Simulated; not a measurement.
Run report: C$_{3}$HCl, single-point calculation

System: C$_{3}$HCl.
Method: RHF-CCSD(T), frozen core/def2-TZVPP.

The geometry comes from this level: PBE0-D4/def2-TZVP.

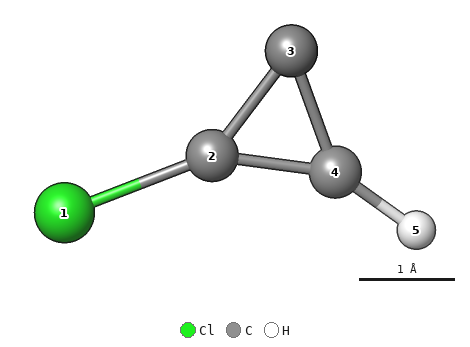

The structure (ball-and-stick view, seen at a tilt; atoms are numbered from 1 in the order of the input). Bond lengths as drawn: C–C 1.32 to 1.42 Å, C–Cl 1.67 Å and C–H 1.08 Å.

**Input file**
```yaml
crystal:
  periodic: [false, false, false]
  atoms:
    - {symbol: Cl, position_ang: [-2.382009, 0.636272, -0.219430]}
    - {symbol: C, position_ang: [-0.730269, 0.410891, -0.170033]}
    - {symbol: C, position_ang: [0.543611, 0.974199, -0.340708]}
    - {symbol: C, position_ang: [0.310105, -0.370714, 0.042234]}
    - {symbol: H, position_ang: [0.747438, -1.321718, 0.307921]}
basis:
  gaussian: {orbitals: def2-TZVPP}
correlation: {method: ccsd_t}
```

Machine: 2 threads of Arm Neoverse V1, 95 GiB of memory available, shared host.

Run as:
```bash
dft run in.yaml --threads 2 --pin off --events-out ev --progress --plain --max-ram 4352MiB
```

**The program's output**
```
Functional definition: HF
  name "HF"
  cite "Fock, Z. Phys. 61, 126 (1930) doi:10.1007/BF01340294"
  parent pbe
  exchange = exact_x
  correlation = 0
915 factors; integrals over basis functions are off by at most 8.1e-4 eV
mean field evaluation 1: about -15606.0229 eV, gradient 2.5e1 eV
mean field evaluation 2: about -15606.2808 eV, gradient 2.5e1 eV
mean field evaluation 4: about -15608.2040 eV, gradient 3.5e0 eV
mean field evaluation 8: about -15608.2592 eV, gradient 3.6e-1 eV
mean field evaluation 16: about -15608.2601 eV, gradient 2.3e-6 eV
mean field -15608.26011823 eV, -573.5929796862 hartree, gradient 2.3e-6 eV, S^2 0.000000; 0 other end points of the search recorded, 0 dependent functions left out
8 core orbitals not correlated: weight in the atoms' cores, before any rotation towards them, 1.000 or more for the frozen orbitals, at most 0.000 for the correlated occupied ones
reference -15608.26011823 eV, -573.5929796862 hartree; 10, 10 occupied and 131, 131 virtual orbitals, 915 factors
second order -16.68298673 eV of doubles, -0.00000000 eV of singles
cycle   1  -16.87186701 eV  change   -1.9e-1 eV  update   9.3e-2
cycle   2  -17.32754130 eV  change   -4.6e-1 eV  update   2.7e-2
cycle   3  -17.41269082 eV  change   -8.5e-2 eV  update   1.3e-2
cycle   4  -17.40473450 eV  change    8.0e-3 eV  update   3.4e-3
cycle   5  -17.40482855 eV  change   -9.4e-5 eV  update   1.7e-3
cycle   6  -17.40498143 eV  change   -1.5e-4 eV  update   5.1e-4
cycle   7  -17.40478935 eV  change    1.9e-4 eV  update   2.1e-4
cycle   8  -17.40479546 eV  change   -6.1e-6 eV  update   6.8e-5
cycle   9  -17.40480419 eV  change   -8.7e-6 eV  update   2.6e-5
cycle  10  -17.40478828 eV  change    1.6e-5 eV  update   1.1e-5
```

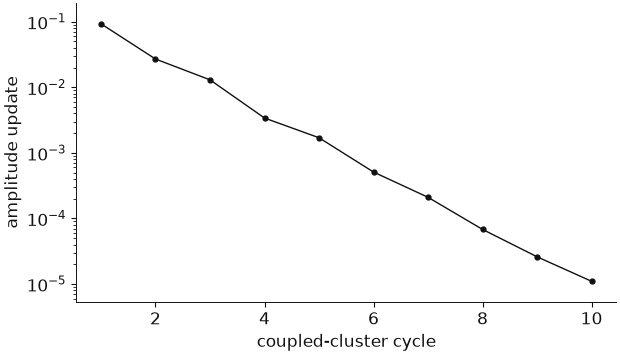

Convergence of the coupled-cluster equations: amplitude update against the coupled-cluster cycle. The residual falls at every step.

```
perturbative correction -0.92194209 eV, -0.0338807468 hartree
Total energy: -15626.58684860 eV, -574.2664746051 hartree
```

**Key numbers**

| quantity | value |
| --- | --- |
| outcome | converged |
| total energy | −15626.5868 eV |
| mean-field energy | −15608.2601 eV |
| CCSD correlation | −17.4048 eV |
| (T) correction | −0.9219 eV |
| T1 diagnostic | 0.012 |
| SCF solution under orbital rotations | stable |
| wall time | 20 s (CPU time 38 s) |
| peak memory | 0.95 GiB |
